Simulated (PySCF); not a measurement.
# One shape, several levels: doublet CHN−

Aim: a comparison of 5 runs (U-revPBE/aug-cc-pVTZ, UM06-L/aug-cc-pVTZ, UPBE0/aug-cc-pVTZ, USVWN5/aug-cc-pVTZ, UTPSS/aug-cc-pVTZ) of doublet CHN−. Input form: a Python script.

The results are computed with PySCF 2.14.0.

1 further run of the same task is left out (it didn't finish). Runs told in other sessions of the task aren't counted.

**Experimental background.**

For gaseous hydrogen isocyanide in its ground vibrational state, the rotational constant B of HN¹³C is 43545.6000 ± 0.0047 MHz (one standard deviation), from a fit that combines the J = 1–0 frequency observed in the dark cloud LDN 1512 with laboratory data [1]. Hyperfine structure in the same astronomical transition gives ¹⁴N quadrupole couplings eQq of 272.5 ± 5.1 kHz for HN¹³C, with the other hyperfine parameters held fixed, and 288.2 ± 7.1 kHz for DNC [1]. An earlier laboratory value for HNC, quoted in the same paper, is 264.5 ± 4.6 kHz, which agrees with that for HN¹³C within the uncertainties [1]. Deuteration alters the zero-point averaging, which may explain part of the higher DNC value. The deuterium coupling in DNC is 265.9 ± 8.3 kHz [1].

A weak emission band near 3650 cm⁻¹, recovered by spectral reconstruction after photolysis of methyl cyanoformate at 193 nm, is tentatively assigned to the N–H stretch [2]. Anharmonicity places this fundamental roughly 170 cm⁻¹ below the harmonic wavenumber. The N–C stretch lies at 2027.6 cm⁻¹ in solid argon at 5 K, with a matrix-site variant at 2023.5 cm⁻¹ that weakens on annealing [4]. Circumstellar HNC around V4334 Sgr absorbs at 21.61 µm [3], a position that matches the bending fundamental, near 460 cm⁻¹.

Sources

[1] "Hyperfine structure in the J = 1-0 transitions of DCO+, DNC, and HN13C: astronomical observations and quantum-chemical calculations" (2009, arXiv:0909.0390)
[2] "Predissociation of methyl cyanoformate: The HCN and HNC channels" (2016, arXiv:1606.06230)
[3] "The infrared view of dust and molecules around V4334 Sgr (Sakurai's Object): a 20-year retrospective" (2020, arXiv:2002.00907)
[4] "Cyanides, Isocyanides, and Hydrides of Zn, Cd and Hg from Metal Atom and HCN Reactions: Matrix Infrared Spectra and Electronic Structure Calculations" (2021, doi:10.1002/cphc.202100011)

The runs below aren't set against these values.

### Step 1. The structure to begin with

CHN−: 3 atoms, total charge -1, spin state doublet. SMILES of the parent species: `[C-]#[NH+]`. Geometry: relaxed at GFN2-xTB. That shape belongs to the parent species and isn't relaxed for this state.

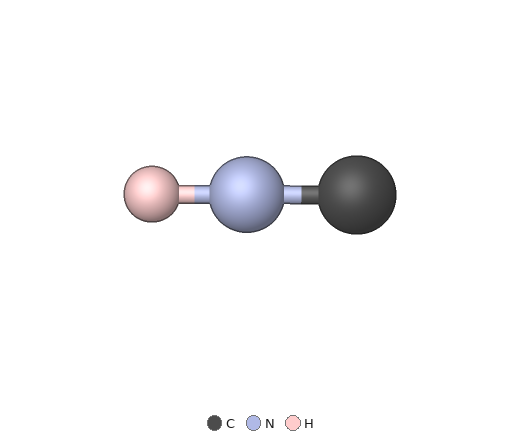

The structure, seen from a chosen angle (carbon dark grey, nitrogen light blue, hydrogen pink).

### Step 2. A single-point energy at U-revPBE/aug-cc-pVTZ (run 1)

File run.py:

```python
from pyscf import gto, dft

molecule = gto.Mole()
molecule.atom = '''
C   -0.621730   0.881050  -0.240870
N    0.030280  -0.042450   0.011770
H    0.591450  -0.838600   0.229100
'''
molecule.spin = 1
molecule.charge = -1
molecule.verbose = 4
molecule.max_memory = 1860
molecule.basis = 'aug-cc-pvtz'
molecule.build()

mf = dft.UKS(molecule)
mf.xc = 'revpbe'
mf.conv_tol = 1e-10
mf.grids.level = 5
mf.kernel()
if not mf.converged:
    mf = mf.newton().run(mf.mo_coeff, mf.mo_occ)

etot = mf.e_tot
print('Final energy', etot)
```

Command:

```sh
$ OMP_NUM_THREADS=1 python run.py
```

Log:

```text
PySCF version 2.14.0

[INPUT] num. atoms = 3
[INPUT] num. electrons = 15
[INPUT] charge = -1
[INPUT] spin (= nelec alpha-beta = 2S) = 1
[INPUT] symmetry False subgroup None
[INPUT] Mole.unit = angstrom
[INPUT] Symbol           X                Y                Z      unit          X                Y                Z       unit  Magmom
[INPUT]  1 C     -0.621730000000   0.881050000000  -0.240870000000 AA   -1.174899423426   1.664943202048  -0.455178331624 Bohr   0.0
[INPUT]  2 N      0.030280000000  -0.042450000000   0.011770000000 AA    0.057220907052  -0.080218873988   0.022242076486 Bohr   0.0
[INPUT]  3 H      0.591450000000  -0.838600000000   0.229100000000 AA    1.117678516374  -1.584724328060   0.432936255138 Bohr   0.0

[... 41 lines left out ...]
[... the frontier-level lines of each cycle are left out ...]
[... 3 lines left out ...]
[... 54 lines left out ...]
converged SCF energy = -93.4016354882888  <S^2> = 0.75002905  2S+1 = 2.0000291
Final energy -93.40163548828883
```

Wall time 18 s (1 thread of Arm Neoverse V2, shared host); peak memory 0.59 GiB.

### Step 3. A single-point energy at UM06-L/aug-cc-pVTZ (run 2)

File job.py:

```python
from pyscf import gto, dft

system = gto.M(
    atom='''
C     -0.621730     0.881050    -0.240870
N      0.030280    -0.042450     0.011770
H      0.591450    -0.838600     0.229100
''',
    charge=-1,
    verbose=4,
    max_memory=1860,
    spin=1,
    basis='aug-cc-pvtz',
)

mf = dft.UKS(system)
mf.xc = 'm06-l'
mf.grids.level = 5
mf.conv_tol = 1e-10
mf.kernel()
if not mf.converged:
    mf = mf.newton().run(mf.mo_coeff, mf.mo_occ)

e_final = mf.e_tot
print(f'total energy: {e_final:.8f} hartree')
```

Command:

```sh
$ OMP_NUM_THREADS=1 python job.py
```

Log:

```text
PySCF version 2.14.0

[INPUT] num. atoms = 3
[INPUT] num. electrons = 15
[INPUT] charge = -1
[INPUT] spin (= nelec alpha-beta = 2S) = 1
[INPUT] symmetry False subgroup None
[INPUT] Mole.unit = angstrom
[INPUT] Symbol           X                Y                Z      unit          X                Y                Z       unit  Magmom
[INPUT]  1 C     -0.621730000000   0.881050000000  -0.240870000000 AA   -1.174899423426   1.664943202048  -0.455178331624 Bohr   0.0
[INPUT]  2 N      0.030280000000  -0.042450000000   0.011770000000 AA    0.057220907052  -0.080218873988   0.022242076486 Bohr   0.0
[INPUT]  3 H      0.591450000000  -0.838600000000   0.229100000000 AA    1.117678516374  -1.584724328060   0.432936255138 Bohr   0.0

[... 39 lines left out ...]
[... the frontier-level lines of each cycle are left out ...]
[... 3 lines left out ...]
[... 134 lines left out ...]
converged SCF energy = -93.4000855008472  <S^2> = 0.75051363  2S+1 = 2.0005136
total energy: -93.40008550 hartree
```

Run time: 1.8 min. Hardware: 1 thread of Arm Neoverse V2, shared host; peak memory 0.65 GiB.

Runs 3 to 4 aren't shown in full; the table further down has their settings and results.

### Step 4. A single-point energy at UTPSS/aug-cc-pVTZ (run 5)

File job.py:

```python
from pyscf import gto, dft

molecule = gto.M(
    atom='''
C   -0.621730   0.881050  -0.240870
N    0.030280  -0.042450   0.011770
H    0.591450  -0.838600   0.229100
''',
    basis='aug-cc-pvtz',
    verbose=4,
    max_memory=1860,
    charge=-1,
    spin=1,
)

mf = dft.UKS(molecule)
mf.xc = 'tpss'
mf.conv_tol = 1e-10
mf.grids.level = 5
mf.kernel()
if not mf.converged:
    mf = mf.newton().run(mf.mo_coeff, mf.mo_occ)

energy = mf.e_tot
print('E = %.10f Eh' % energy)
```

Command:

```sh
$ OMP_NUM_THREADS=1 python job.py
```

Log:

```text
PySCF version 2.14.0

[INPUT] num. atoms = 3
[INPUT] num. electrons = 15
[INPUT] charge = -1
[INPUT] spin (= nelec alpha-beta = 2S) = 1
[INPUT] symmetry False subgroup None
[INPUT] Mole.unit = angstrom
[INPUT] Symbol           X                Y                Z      unit          X                Y                Z       unit  Magmom
[INPUT]  1 C     -0.621730000000   0.881050000000  -0.240870000000 AA   -1.174899423426   1.664943202048  -0.455178331624 Bohr   0.0
[INPUT]  2 N      0.030280000000  -0.042450000000   0.011770000000 AA    0.057220907052  -0.080218873988   0.022242076486 Bohr   0.0
[INPUT]  3 H      0.591450000000  -0.838600000000   0.229100000000 AA    1.117678516374  -1.584724328060   0.432936255138 Bohr   0.0

[... 40 lines left out ...]
[... the frontier-level lines of each cycle are left out ...]
[... 17 lines left out ...]
[... 11 lines left out ...]
[... 11 lines left out ...]
[... 11 lines left out ...]
[... 11 lines left out ...]
[... 1 line left out ...]
cycle= 12 E= -93.4362375984883  delta_E= -3.4e-09  |g|= 1.59e-05  |ddm|= 0.00804


cycle= 13 E= -93.4362375989374  delta_E= -4.49e-10  |g|= 5.55e-06  |ddm|= 0.00144


cycle= 14 E= -93.436237598982  delta_E= -4.46e-11  |g|= 2.72e-06  |ddm|= 0.000901


Extra cycle  E= -93.4362375989846  delta_E= -2.6e-12  |g|= 3.34e-06  |ddm|= 0.000299
converged SCF energy = -93.4362375989846  <S^2> = 0.75054391  2S+1 = 2.0005438
E = -93.4362375990 Eh
```

Run time: 52 s. Hardware: 1 thread of Arm Neoverse V2, shared host; peak memory 0.65 GiB.

### Step 5. All runs side by side

```tsv
run	level	energy (Eh)	HOMO energy (eV)	LUMO energy (eV)	⟨S²⟩	wall time
1	U-revPBE/aug-cc-pVTZ	-93.401635	1.69	2.63	0.750	18 s
2	UM06-L/aug-cc-pVTZ	-93.400086	1.83	3.07	0.751	1.8 min
3	UPBE0/aug-cc-pVTZ	-93.309620	1.34	3.30	0.750	20 s
4	USVWN5/aug-cc-pVTZ	-92.618464	1.73	2.25	0.750	13 s
5	UTPSS/aug-cc-pVTZ	-93.436238	1.72	–	0.751	52 s
```

### Step 6. Results

| quantity | value |
| --- | --- |
| run 5: total energy | -93.43624 Eh |
| run 5: HOMO energy (highest over α and β) | 1.72 eV |
| run 5: ⟨S²⟩ | 0.751 |

Totals of different functionals can't be ranked against each other. In all runs the HOMO lies above zero, from self-interaction, a short basis or an electron that isn't bound. All runs together took 3.5 min, the longest 1.8 min.
